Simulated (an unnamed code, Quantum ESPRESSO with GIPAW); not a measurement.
# How the field shapes the ¹⁷O line of BaTiO₃

Barioperovskite (BaTiO₃), orthorhombic, space group Amm2 (No. 38). Shieldings were computed by the GIPAW method with PBEsol in Quantum ESPRESSO, after the atoms had been relaxed in the given cell. The field gradients at the nuclei come from a PBEsol calculation by the unnamed code on the same atoms. ¹⁷O has spin 5/2. Drawn is its central transition under fast spinning, to second order in the quadrupolar coupling, with 0.68 ppm of broadening; dotted lines mark the isotropic shifts.

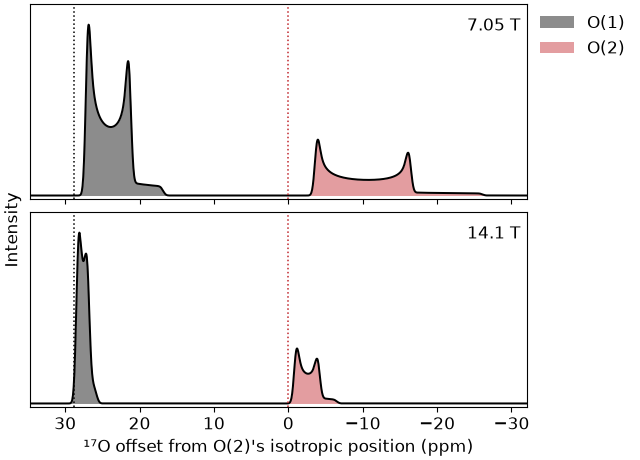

| site | neighbours | atoms in the computed cell | offset (ppm) | C_Q (MHz) | η |
| --- | --- | --- | --- | --- | --- |
| O(1) | two Ti and four Ba at 1.87 to 2.87 Å | 2 | 28.8 | 1.15 | 0.01 |
| O(2) | two Ti and four Ba at 2.00 to 2.93 Å | 1 | 0.0 | 1.70 | 0.02 |

The steps and horns of the line aren't separate sites; they belong to crystallites turned differently against the field. The second-order effect pulls the line to the right of its isotropic position, the centre of gravity of O(2) by 10.5 ppm at 7.05 T and by 2.6 ppm at 14.1 T. In ppm it falls with the square of the field, so the line also narrows by the same factor, 4.0. This is the form between about 190 and 280 K; at room temperature BaTiO₃ is tetragonal (P4mm).

Wall times in the study that this comes from, which may hold more runs than are used here (PBEsol, BaTiO3, 5 atoms, k-mesh 7×7×7), on shared hosts:

| program | run | cutoff | hardware | wall time |
| --- | --- | --- | --- | --- |
| unnamed code | SCF and fields at the nuclei | 420 eV | 4 threads of Arm Neoverse V2 | 3.9 s |

Each time is that of one step. Some steps read the files of earlier runs, which need not all be listed here.

[This study's Quantum ESPRESSO runs used a patched development version (8.0dev).]
